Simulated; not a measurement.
# Angle-resolved view of four-layer GeS, part 4 of 4

How far below the vacuum do the levels of four-layer GeS lie, and where along the normal do they sit?

DFT, LDA, plane-wave PAW, default files, scalar-relativistic.

So far, upper vacuum level less the lowest empty level (Kohn–Sham affinity) (eV): step 3 (relaxing the atoms) 3.91; step 4 (bands by layer) 4.07.

**5. Maps in the surface zone**

Analysers record intensity over the zone at fixed energy, so the same weights are taken on a square grid of wave vectors.

input.yaml reads:

```yaml
crystal:
  lattice:
    - [3.86175071, 0.0, 0.0]
    - [0.0, 3.868237908, 0.0]
    - [0.0, 0.0, 34.0573463827]
  atoms:
    - { symbol: Ge, position: [0.75, 0.0, 0.7576579449] }
    - { symbol: S, position: [0.25, 0.5, 0.7555337305] }
    - { symbol: S, position: [0.75, 0.0, 0.6893704129] }
    - { symbol: Ge, position: [0.25, 0.5, 0.6869283669] }
    - { symbol: Ge, position: [0.75, 0.5, 0.61020876] }
    - { symbol: S, position: [0.25, 0.0, 0.606701395] }
    - { symbol: S, position: [0.75, 0.5, 0.5416201056] }
    - { symbol: Ge, position: [0.25, 0.0, 0.5381177317] }
    - { symbol: Ge, position: [0.75, 0.0, 0.4618822683] }
    - { symbol: S, position: [0.25, 0.5, 0.4583798944] }
    - { symbol: S, position: [0.75, 0.0, 0.393298605] }
    - { symbol: Ge, position: [0.25, 0.5, 0.38979124] }
    - { symbol: Ge, position: [0.75, 0.5, 0.3130716331] }
    - { symbol: S, position: [0.25, 0.0, 0.3106295871] }
    - { symbol: S, position: [0.75, 0.5, 0.2444662695] }
    - { symbol: Ge, position: [0.25, 0.0, 0.2423420551] }
kpoints:
  mp_grid: { grid: [8, 8, 1] }
scf:
  occupations: { method: fermi_dirac, width: 0.02 }
  n_extra_bands: 17
hamiltonian:
  xc: lda
  pseudopotentials: { kind: paw }
output:
  forces: true
  write_potential: true
  volumetric_format: []
  eigenstates:
    kpoints:
      - [0.3798517, 0.37881, 0.0]
      - [0.4315308, 0.37881, 0.0]
      - [0.4832098, 0.37881, 0.0]
      - [-0.4651112, 0.37881, 0.0]
      - [-0.4134322, 0.37881, 0.0]
      - [-0.3617532, 0.37881, 0.0]
      # [... 161 more points ...]
      - [-0.051679, 0.0, 0.0]
      - [0.0, 0.0, 0.0]
    e_range: [-3.0, 1.5]
    unfold:
      supercell_matrix: [[1, 0, 0], [0, 1, 0], [0, 0, 1]]
      layers:
        axis: 3
        edges: [0.124893, 0.351431, 0.39091, 0.60909, 0.648568, 0.875105]
```

On the command line:

```console
dft run input.yaml --threads 4 --pin off --max-ram 14336MiB --backend cpu --events-out ev --progress --plain --runs-dir out
```

Numbers of over 12 decimals in the logs are rounded to 6 here.

What it wrote:

```text
[...]
Crystal: 16 atoms, lattice volume = 508.754 Å³
Basis set: ecut = 420 eV, 10049 PW (Γ)
Bands: 97, of which v1, the nominal top of the filled ones, is band 80 counted from 1 (79 counted from 0)
Symmetry: 8 space group operations
[...]
k-points: 25 of 64
[...]
SCF iter   1: F=—  HF=-40685.750864 eV  |F-HF|=—  |Δ(HF+E_count)|=         —  Δρ=4.44e-3  dr2=1.84e-1  ethr=1.77e-3  ⟨swp⟩=7.3  Hψ=9725  notcnv=0  defer=28
[...]
SCF iter   9: F=-40685.700867 eV  HF=-40685.700867 eV  |F-HF|=3.49e-10  |Δ(HF+E_count)|=   1.06e-7  Δρ=2.32e-6  dr2=2.46e-8  ethr=6.25e-11  ⟨swp⟩=16.2  Hψ=21595  notcnv=0
SCF 1 converged in 9 iterations: F = -40685.700867 eV  dr2 = 2.46e-8
[...]
SCF converged after 9 iterations
Free energy (F): -40685.700867 eV
[...]
Internal energy: -40685.700867 eV  (E = F + TS)
E sigma→0 (E₀):  -40685.700867 eV
Fermi energy:    3.521451 eV
[...]
--- Forces (eV/Å), atoms counted from 1 ---
  atom   1  Ge     0.00000000     0.00000000     0.04328185
  atom   2  S      0.00000000     0.00000000     0.09020491
  atom   3  S      0.00000000     0.00000000     0.04841861
  atom   4  Ge     0.00000000     0.00000000     0.04977033
  atom   5  Ge     0.00000000     0.00000000     0.00750970
  atom   6  S      0.00000000     0.00000000     0.00528462
  atom   7  S      0.00000000     0.00000000     0.00202806
  atom   8  Ge     0.00000000     0.00000000     0.00256724
  atom   9  Ge     0.00000000     0.00000000    -0.00256724
  atom  10  S      0.00000000     0.00000000    -0.00202806
  atom  11  S      0.00000000     0.00000000    -0.00528462
  atom  12  Ge     0.00000000     0.00000000    -0.00750970
  atom  13  Ge     0.00000000     0.00000000    -0.04977033
  atom  14  S      0.00000000     0.00000000    -0.04841861
  atom  15  S      0.00000000     0.00000000    -0.09020491
  atom  16  Ge     0.00000000     0.00000000    -0.04328185
  max |Σ_I F_I| component: 6.94e-18 eV/Å
--- Band table (eV; the first three rows and the last of 25) ---
  k-point 0: bands = [... 76 lower, 2.2684, 2.2923, 2.4139, 2.4249, 4.0953, 5.0463, 6.3270, 6.4202, ... 13 higher]
  k-point 1: bands = [... 76 lower, 2.2050, 2.3042, 2.3815, 2.3986, 4.1484, 5.1035, 6.0986, 6.2698, ... 13 higher]
  k-point 2: bands = [... 76 lower, 2.3763, 2.3897, 2.5254, 2.5366, 4.4441, 4.8463, 5.0994, 5.1131, ... 13 higher]
  k-point 24: bands = [... 76 lower, 1.1440, 1.1440, 1.1563, 1.1563, 6.3359, 6.3359, 6.3745, 6.3745, ... 13 higher]
```

It took 2.3 min on 4 threads of Intel Xeon at 2.70GHz, shared host; peak memory 3.9 GiB; 9.1 min of CPU time.

Numbers from this step:

| Item | Value |
| --- | --- |
| upper vacuum level less the lowest empty level (Kohn–Sham affinity) | 3.935 eV |

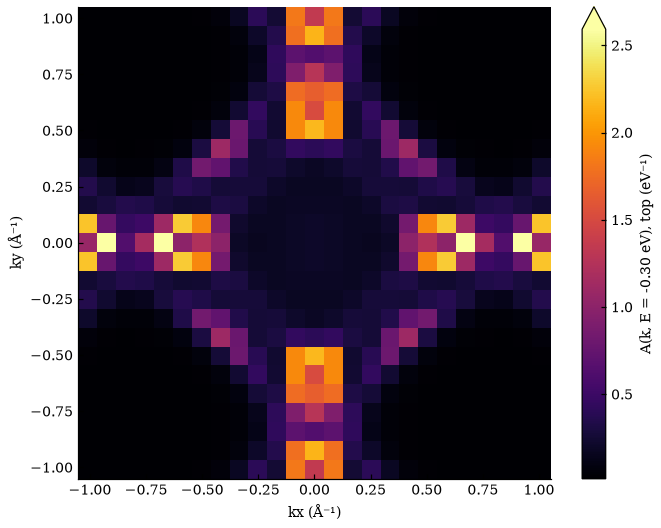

A(k, E = -0.30 eV), top over kx and ky. Zero: valence-band maximum; centre [0, 0, 0]; axes [1, 0, 0], [0, 1, 0].

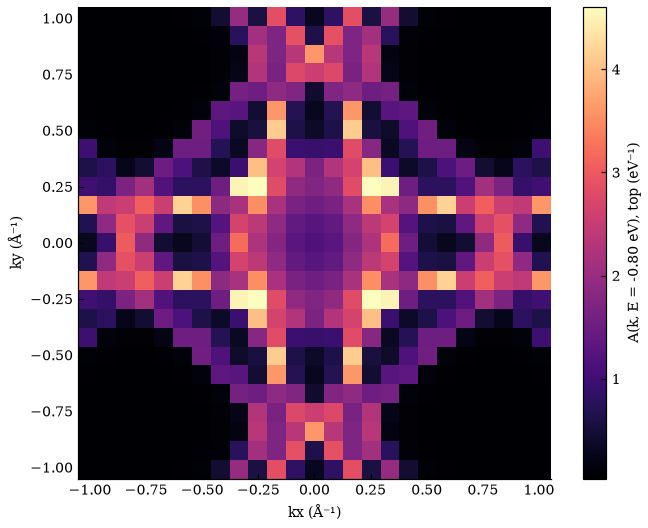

A(k, E = -0.80 eV), top over kx and ky. Zero: valence-band maximum; centre [0, 0, 0]; axes [1, 0, 0], [0, 1, 0].

Levels are drawn here with a half width of 0.08 eV, so heights of A(k,E) don't compare between steps with other widths.

In the map at -0.30 eV the intensity peaks 0.92 Å⁻¹ from the map's centre (the map runs past the first zone), and 11 % of the points pass 30 % of that peak; the grid step of 0.08 Å⁻¹ is coarse against sharp contours.

**6. Summary of results**

| Quantity | Value |
| --- | --- |
| ionisation potential | 4.83 eV |
| electron affinity (Kohn–Sham) | 4.07 eV |

The valence top of four-layer GeS lies 4.83 eV below the vacuum and the lowest empty level 4.07 eV. The scalar-relativistic gap is 0.27 eV wider than in the crystal as given, the usual direction, since the bands that disperse along the stacking narrow in few sheets; relaxation of the sheet may add to it. At 21.2 eV the valence spectrum has its highest listed peaks within 10.8 eV at 0.8 eV (S 3p), 2.1 eV (S 3p) and 3.5 eV (S 3p). At 1486.7 eV the valence spectrum has its highest listed peaks within 13 eV at 0.8 eV (mixed, S 3p leading), 2.0 eV (S 3p), 3.5 eV (mixed, S 3p leading), 7.9 eV (Ge 4s) and 12.6 eV (S 3s), and the deeper Ge 3d line at 24.6 eV is higher still (without the spin–orbit splitting that a measurement shows). The shell named is the one with most of the intensity, cross sections included, not always the one with most states there. In the main run, from 1486.7 eV towards hard X-rays the Ge 4s share grows by 21 points, as its cross section falls more slowly with photon energy than those of the shells it gains on. The structure comes from a computed Materials Project entry, not from a measurement. The in-plane lattice is the parent's, not this functional's own, and band edges are sensitive to such strain. Where the k-mesh misses a band edge that the path finds, ionisation potential and affinity are moved to the path's edges (step: bands). Semilocal functionals put filled localised shells such as Ge 3d too near the top of the filled states. The affinity uses the Kohn–Sham gap, which is too small, so the true affinity is lower and the true ionisation potential usually higher.

[Logs are printed without paths, hosts, clocks, repeated set-up lines and the standing remarks that a program may print on its own settings, such as how far it seeks lower states.]

[Hosts, paths, dates, database ids (printed as entryN), source tags and the programs' standing remarks are cut or masked in the printed files.]

[Maps of the electrostatic potential energy from the program leave out the sawtooth potential of an applied field or a dipole correction, so their vacuum need not be flat; work functions include it.]
